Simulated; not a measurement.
# Magnetic orders of MnPd

MnPd (space group P4/mmm, No. 123), a = 2.877 Å and c = 3.585 Å. Several collinear patterns were run to self-consistency, and a Heisenberg model was made from the exchange couplings of one of them. Level: PBEsol.

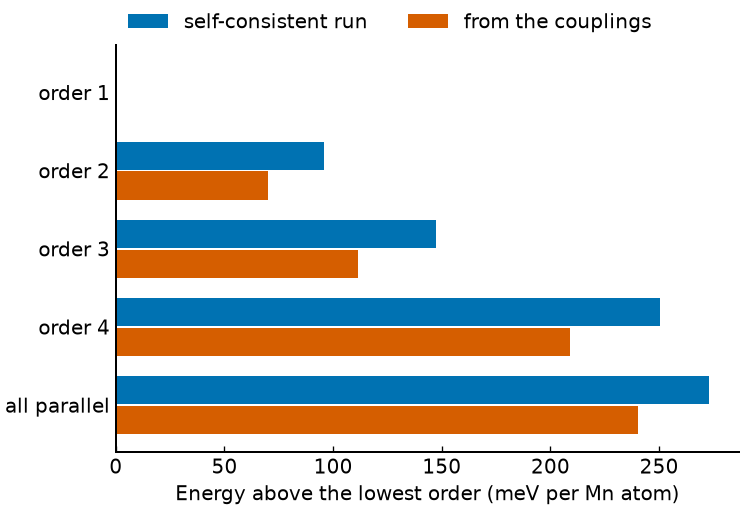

The table tells how many Mn neighbours at a given distance are antiparallel, for the strongest couplings that tell these orders apart (J in meV). Turning one neighbour from parallel to antiparallel adds 2J to the energy per atom. Other couplings, not listed, change the energies by up to 18.5 meV.

| order | of 4 at 2.88 Å (J = −23.2) | of 2 at 3.58 Å (J = 12.3) | of 4 at 4.07 Å (J = 3.47) | of 8 at 4.60 Å (J = −2.79) | of 8 at 5.42 Å (J = −2.64) | self-consistent (meV) | from couplings (meV) |
| --- | --- | --- | --- | --- | --- | --- | --- |
| order 1 | 4 | 0 | 0 | 8 | 0 | 0.00 | 0.00 |
| order 2 | 4 | 2 | 0 | 0 | 8 | 95.7 | 70.2 |
| order 3 | 2 | 0 | 4 | 4 | 8 | 147.2 | 111.6 |
| order 4 | 2 | 2 | 4 | 4 | 0 | 250.4 | 208.8 |
| all parallel | 0 | 0 | 0 | 0 | 0 | 273.1 | 240.2 |

Of the five collinear orders, order 1 is lowest, 95.7 meV under order 2. The parallel order costs the most, 273.1 meV. Other patterns weren't tried. The couplings, taken from small rotations in the lowest state, give these energies only roughly: they are off by up to 41.7 meV. The measured Néel temperature is about 780 K (arXiv:2003.11569), though the pattern of that order isn't compared here.

Unless a measurement is named, the values are calculated.

Run times and hardware (PBEsol, spin-polarised, MnPd, cutoff 420 eV), all on 4 threads of Arm Neoverse V1, shared host:

| run | atoms | k-mesh | wall time |
| --- | --- | --- | --- |
| SCF | 2 | 14×14×12 | 5.7 s |
| SCF | 4 | 13×13×13 | 7.4 s |
| SCF | 4 | 7×14×12 | 6.4 s |
| SCF | 4 | 13×11×11 | 11 s |
| SCF | 4 | 14×7×12 | 11 s |
| SCF, exchange couplings and bands, from a saved state | 4 | 7×14×12 | 16 min |

Each time is that of one step. Some steps read the files of earlier runs, which need not all be listed here.
